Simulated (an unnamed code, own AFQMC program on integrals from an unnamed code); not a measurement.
# AlBr+ (quartet): AFQMC on the coupled-cluster ladder at distance Al1–Br2 = 3.406 Å, cc-pVDZ, part 2 of 2

unnamed code, Gaussian basis, and an in-house AFQMC program on its integrals; all values are calculated; cc-pVDZ, frozen cores. Earlier steps stand in the parts before.

### 9 CCSDT(Q) on UHF

in.yaml reads:

```yaml
crystal:
  periodic: [false, false, false]
  atoms:
    - {symbol: Al, position_ang: [0.000000, 0.000000, 0.000000]}
    - {symbol: Br, position_ang: [0.000000, 0.000000, 3.406000]}
basis:
  gaussian: {orbitals: cc-pVDZ}
total_charge: 1
magnetization: {spin_polarized: true, initial_magnetization: 3}
correlation: {method: ccsdt_q, electrons: outside_noble_gas}
```

Launch:

```bash
$ dft run in.yaml --threads 1 --pin off --events-out ev --progress --plain --max-ram 1382MiB
```

The program printed (excerpt; [...] marks lines left out):

```text
Functional definition: HF
  name "HF"
  cite "Fock, Z. Phys. 61, 126 (1930) doi:10.1007/BF01340294"
  parent pbe
[...]
824 factors; integrals over basis functions are off by at most 1.8e-7 eV
[...]
mean field -76570.77897194 eV, -2813.9242256808 hartree, gradient 1.4e-6 eV, S^2 3.757853; 26 other end points of the search recorded, 0 dependent functions left out
determinant -76570.77897194 eV, -2813.9242256808 hartree, with singles and doubles -76573.97168657 eV, -2814.0415557792 hartree
determinant -76570.74276614 eV, -2813.9228951420 hartree, with singles and doubles -76573.93580911 eV, -2814.0402373068 hartree
determinant -76570.25157848 eV, -2813.9048443285 hartree, with singles and doubles -76573.50919273 eV, -2814.0245594443 hartree
determinant -76570.11605200 eV, -2813.8998638222 hartree, with singles and doubles -76573.20493576 eV, -2814.0133782066 hartree
[...]
determinant -76570.77897194 eV, -2813.9242256808 hartree, with singles and doubles -76573.97392658 eV, -2814.0416380982 hartree
determinant -76570.74276614 eV, -2813.9228951420 hartree, with singles and doubles -76573.93782242 eV, -2814.0403112946 hartree
determinant -76570.25157848 eV, -2813.9048443285 hartree, with singles and doubles -76573.51253780 eV, -2814.0246823731 hartree
19 core orbitals not correlated: weight in the atoms' cores, before any rotation towards them, 1.000 or more for the frozen orbitals, at most 0.000 for the correlated occupied ones
reference -76570.77897194 eV, -2813.9242256808 hartree; 6, 3 occupied and 20, 23 virtual orbitals, 824 factors
second order -2.69692757 eV of doubles, -0.00000000 eV of singles
cycle   1  -3.04681549 eV  change   -3.5e-1 eV  update   5.3e-2
[...]
cycle  65  -3.26725021 eV  change   -5.1e-7 eV  update   3.0e-7
perturbative correction -0.00936737 eV, -0.0003442445 hartree
Total energy: -76574.05558953 eV, -2814.0446391560 hartree
```

Run time: 33 s. Hardware: 1 thread of Intel Xeon Platinum 8259CL at 2.50GHz (Skylake/Cascade Lake), shared host.

From the report: ⟨S²⟩ of the determinant 3.758 (pure quartet: 3.75); correlation -3.2766 eV; T1 0.033; largest double amplitude 0.24.

### 10 Phaseless AFQMC, CISD trial on UHF

It reads the integrals that the CCSD(T) run on this determinant wrote.

Launch:

```bash
$ afqmc ham --method phaseless --trial cisd --walkers 70 --populations 1 --least-time 40 --time-step 0.005 --steps-per-block 50 --equilibration-blocks 40 --max-blocks 300 --target-error 0.00072 --factor-cut 1e-05 --start spin_pure --seed 3035 --release-times 0.24,0.51,0.99,1.62,2.4 --release-step 0.03 --release-every 4 --taylor-order 6
```

The program printed:

```text
orbitals 26  electrons 6 3  factors 163 of 497
reference energy -2813.92422413 Eh
CCSD correlation -0.11741252 Eh in 17 cycles, weight of the determinant in the CISD state 0.9223
energy of the start -2814.041591 Eh
 block  time / (1/Eh)  mean weight  energy / Eh
     1     0.250  1.0008  -2814.040808
     2     0.500  0.9999  -2814.041110
     3     0.750  1.0018  -2814.041805
     4     1.000  1.0000  -2814.042246
     5     1.250  0.9994  -2814.043188
     6     1.500  1.0011  -2814.042192
     7     1.750  0.9995  -2814.042886
     8     2.000  0.9999  -2814.042390
     9     2.250  1.0013  -2814.042452
    10     2.500  1.0006  -2814.043126
    11     2.750  1.0006  -2814.045592
    16     4.000  0.9997  -2814.044552
    21     5.250  1.0008  -2814.044478
    26     6.500  0.9998  -2814.044035
    31     7.750  1.0007  -2814.043951
    36     9.000  1.0002  -2814.043462
    41    10.250  0.9988  -2814.045145
    46    11.500  0.9996  -2814.043280
    51    12.750  0.9997  -2814.042165
    56    14.000  1.0000  -2814.045229
    61    15.250  1.0006  -2814.044700
    66    16.500  0.9996  -2814.047095
    71    17.750  1.0026  -2814.043074
    76    19.000  1.0003  -2814.043495
    81    20.250  0.9969  -2814.049795
    86    21.500  1.0017  -2814.043130
    91    22.750  1.0015  -2814.041810
    96    24.000  1.0014  -2814.044218
   101    25.250  1.0014  -2814.044722
   106    26.500  0.9994  -2814.045151
   111    27.750  1.0008  -2814.044215
   116    29.000  0.9991  -2814.044874
   121    30.250  0.9995  -2814.045382
   126    31.500  1.0014  -2814.043725
   131    32.750  1.0006  -2814.046572
   136    34.000  1.0005  -2814.046773
   141    35.250  1.0014  -2814.044227
   146    36.500  1.0016  -2814.047196
   151    37.750  0.9992  -2814.044870
   156    39.000  1.0002  -2814.044086
   161    40.250  1.0005  -2814.043915
   166    41.500  0.9990  -2814.044323
   171    42.750  0.9975  -2814.044660
   176    44.000  1.0001  -2814.044712
   181    45.250  1.0009  -2814.042051
   186    46.500  1.0003  -2814.041981
   191    47.750  0.9992  -2814.045775
   196    49.000  0.9987  -2814.047230
blocks merged  error / Eh  count
     1  0.000128  160
     2  0.000153  80
     4  0.000184  40
     8  0.000176  20
    16  0.000176  10
released: time / (1/Eh)  energy / Eh  error  mean overlap
  0.24  -2814.044761  0.000252  1.0049
  0.51  -2814.044578  0.000283  1.0157
  0.99  -2814.044411  0.000268  1.0409
  1.62  -2814.044174  0.000320  1.0417
  2.40  -2814.044393  0.000435  1.0466
energy -2814.044550 +/- 0.000184 Eh
```

Energy -76574.0532 ± 0.0050 eV. Caveats: constraint bias not in the error.

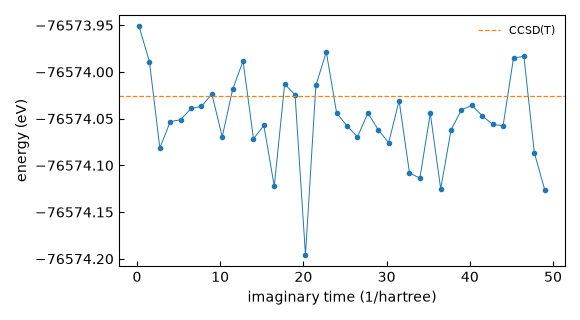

Block energies along the walk.

### 11 Phaseless AFQMC, single-determinant trial on UHF

It reads the integrals that the CCSD(T) run on this determinant wrote.

Launch:

```bash
$ afqmc ham --method phaseless --trial hf --walkers 140 --populations 1 --least-time 40 --time-step 0.005 --steps-per-block 20 --equilibration-blocks 160 --max-blocks 600 --target-error 0.00216 --factor-cut 1e-05 --start spin_pure --seed 8760 --taylor-order 6
```

The program printed:

```text
orbitals 26  electrons 6 3  factors 163 of 497
reference energy -2813.92422413 Eh
CCSD correlation -0.11741252 Eh in 17 cycles, weight of the determinant in the CISD state 0.9223
energy of the start -2813.924289 Eh
 block  time / (1/Eh)  mean weight  energy / Eh
     1     0.100  0.9999  -2813.945837
     2     0.200  1.0008  -2813.961158
     3     0.300  0.9991  -2813.975823
     4     0.400  1.0005  -2813.985177
     5     0.500  1.0004  -2813.991211
     6     0.600  1.0001  -2814.002965
     7     0.700  1.0001  -2814.009384
     8     0.800  1.0001  -2814.014550
     9     0.900  1.0014  -2814.021924
    10     1.000  0.9980  -2814.022562
    15     1.500  1.0017  -2814.042727
    29     2.900  0.9995  -2814.037265
    43     4.300  0.9997  -2814.044312
    57     5.700  1.0001  -2814.051604
    71     7.100  1.0001  -2814.036626
    85     8.500  0.9996  -2814.036117
    99     9.900  0.9993  -2814.045334
   113    11.300  0.9998  -2814.044037
   127    12.700  1.0002  -2814.031667
   141    14.100  0.9999  -2814.043052
   155    15.500  0.9973  -2814.036431
   169    16.900  0.9997  -2814.052702
   183    18.300  1.0009  -2814.035234
   197    19.700  1.0024  -2814.058303
   211    21.100  1.0003  -2814.046109
   225    22.500  1.0004  -2814.047261
   239    23.900  0.9998  -2814.035495
   253    25.300  1.0002  -2814.044457
   267    26.700  0.9985  -2814.060495
   281    28.100  0.9990  -2814.041546
   295    29.500  1.0009  -2814.051170
   309    30.900  1.0000  -2814.064492
   323    32.300  1.0006  -2814.071389
   337    33.700  1.0001  -2814.049963
   351    35.100  1.0005  -2814.038196
   365    36.500  0.9985  -2814.055487
   379    37.900  1.0011  -2814.063572
   393    39.300  1.0004  -2814.052559
   407    40.700  0.9993  -2814.048607
   421    42.100  0.9998  -2814.050856
   435    43.500  0.9982  -2814.042961
   449    44.900  1.0000  -2814.051371
   463    46.300  0.9996  -2814.038647
   477    47.700  1.0010  -2814.054459
   491    49.100  1.0008  -2814.045665
   505    50.500  1.0035  -2814.055662
   519    51.900  0.9997  -2814.028906
   533    53.300  1.0003  -2814.044270
   547    54.700  0.9998  -2814.040526
blocks merged  error / Eh  count
     1  0.000451  400
     2  0.000593  200
     4  0.000786  100
     8  0.000973  50
    16  0.001219  25
    32  0.001721  12
energy -2814.047990 +/- 0.001219 Eh
```

Hardware: 1 thread of Intel Xeon Platinum 8259CL at 2.50GHz (Skylake/Cascade Lake), shared host.

Energy -76574.1468 ± 0.0332 eV. The run doesn't count as converged. Caveats: constraint bias not in the error; error not settled. The error still grows with block length (0.0265 to 0.0468 eV), so the bar may be too small.

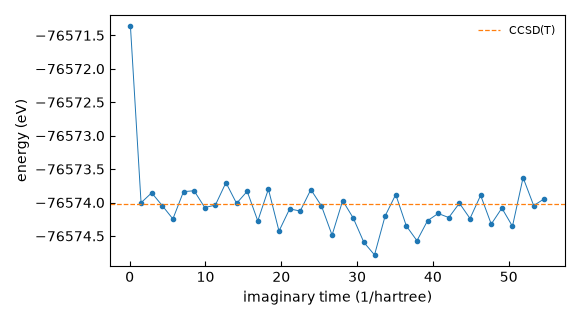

Block energies along the walk.

### 12 Phaseless AFQMC, first-order trial on UHF (settings varied)

It reads the integrals that the CCSD(T) run on this determinant wrote.

Launch:

```bash
$ afqmc ham --method phaseless --trial mp1 --walkers 40 --populations 1 --least-time 40 --time-step 0.01 --steps-per-block 25 --equilibration-blocks 24 --max-blocks 80 --target-error 0.00144 --factor-cut 1e-05 --start determinant --seed 1967 --release-times 0.3,0.6,0.9,1.2 --release-step 0.1 --release-every 4 --taylor-order 4
```

The program printed:

```text
orbitals 26  electrons 6 3  factors 163 of 497
reference energy -2813.92422413 Eh
CCSD correlation -0.11741252 Eh in 17 cycles, weight of the determinant in the CISD state 0.9223
energy of the start -2814.023334 Eh
 block  time / (1/Eh)  mean weight  energy / Eh
     1     0.250  0.9973  -2814.029266
     2     0.500  1.0034  -2814.034214
     3     0.750  0.9994  -2814.034649
     4     1.000  0.9994  -2814.036858
     5     1.250  1.0000  -2814.035003
     6     1.500  1.0017  -2814.037639
     7     1.750  1.0036  -2814.041619
     8     2.000  1.0000  -2814.042926
     9     2.250  1.0019  -2814.047053
    10     2.500  0.9993  -2814.038673
    11     2.750  0.9966  -2814.042250
    13     3.250  1.0012  -2814.042999
    15     3.750  1.0015  -2814.041616
    17     4.250  0.9948  -2814.045331
    19     4.750  1.0026  -2814.043362
    21     5.250  1.0004  -2814.043018
    23     5.750  1.0036  -2814.042391
    25     6.250  1.0006  -2814.044869
    27     6.750  0.9994  -2814.042808
    29     7.250  0.9973  -2814.046352
    31     7.750  1.0001  -2814.042498
    33     8.250  0.9964  -2814.041183
    35     8.750  0.9997  -2814.041538
    37     9.250  0.9989  -2814.042280
    39     9.750  0.9998  -2814.043027
    41    10.250  0.9997  -2814.040054
    43    10.750  1.0045  -2814.045040
    45    11.250  1.0001  -2814.045091
    47    11.750  1.0019  -2814.043847
    49    12.250  0.9997  -2814.044823
    51    12.750  1.0006  -2814.042768
    53    13.250  0.9969  -2814.049207
    55    13.750  1.0000  -2814.046589
    57    14.250  1.0027  -2814.048921
    59    14.750  1.0039  -2814.042265
    61    15.250  1.0014  -2814.040110
    63    15.750  1.0017  -2814.047579
    65    16.250  1.0014  -2814.047603
    67    16.750  0.9987  -2814.047203
    69    17.250  0.9986  -2814.043581
    71    17.750  1.0033  -2814.046148
    73    18.250  1.0032  -2814.047013
    75    18.750  0.9987  -2814.044436
    77    19.250  0.9990  -2814.047237
    79    19.750  0.9991  -2814.047240
    81    20.250  1.0028  -2814.054185
    83    20.750  0.9956  -2814.051014
    85    21.250  1.0022  -2814.047278
    87    21.750  1.0020  -2814.050844
    89    22.250  1.0034  -2814.045265
    91    22.750  1.0022  -2814.045010
    93    23.250  1.0010  -2814.047119
    95    23.750  0.9985  -2814.043169
    97    24.250  1.0021  -2814.053270
    99    24.750  1.0033  -2814.056183
   101    25.250  1.0029  -2814.053230
   103    25.750  0.9972  -2814.046810
blocks merged  error / Eh  count
     1  0.000431  80
     2  0.000555  40
     4  0.000713  20
     8  0.000922  10
released: time / (1/Eh)  energy / Eh  error  mean overlap
  0.30  -2814.046728  0.000858  1.0068
  0.60  -2814.046700  0.000946  0.9946
  0.90  -2814.046046  0.000850  1.0087
  1.20  -2814.046135  0.001063  1.0273
energy -2814.046387 +/- 0.000713 Eh
```

Hardware: 1 thread of Intel Xeon Platinum 8259CL at 2.50GHz (Skylake/Cascade Lake), shared host.

Energy -76574.1031 ± 0.0194 eV. The run doesn't count as converged. Caveats: constraint bias not in the error; error not settled; halves of the run differ. The error still grows with block length (0.0151 to 0.0251 eV), so the bar may be too small.

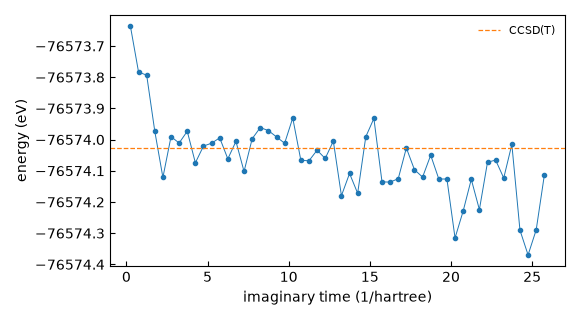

Block energies along the walk.

### 13 All levels side by side

On the UHF determinant, counted from CCSDT(Q) (a yardstick, not exact):

```csv
level,energy (eV),from CCSDT(Q) (meV),statistical error (meV)
HF,-76570.7789,+3276.7,
MP2,-76573.4759,+579.7,
CCSD,-76573.9739,+81.7,
CCSD(T),-76574.0256,+30.0,
CCSDT(Q),-76574.0556,0.0,
"Phaseless AFQMC, CISD trial, step 0.005, 70 walkers",-76574.0532,+2.4,5.0
```

The functionals' totals stand on their own zeros and serve differences with other points: PBE -76615.531 eV; r2SCAN -76628.591 eV; PBE0 -76618.536 eV; B3LYP -76631.025 eV; wB97M-V -76625.161 eV; B2PLYP -76614.857 eV.

### 14 Summary of results

What follows sums up all 2 parts.

```
                                        quantity           value
                    CCSD(T) on UHF from CCSDT(Q)       +30.0 meV
Phaseless AFQMC, CISD trial on UHF from CCSDT(Q)  +2.4 ± 5.0 meV
```

**Reading.** On UHF the phaseless walk with the CISD trial lies +2.4 meV from CCSDT(Q), within three error bars. Error bars are statistical and leave out the constraint, the time step and what remains of the start.
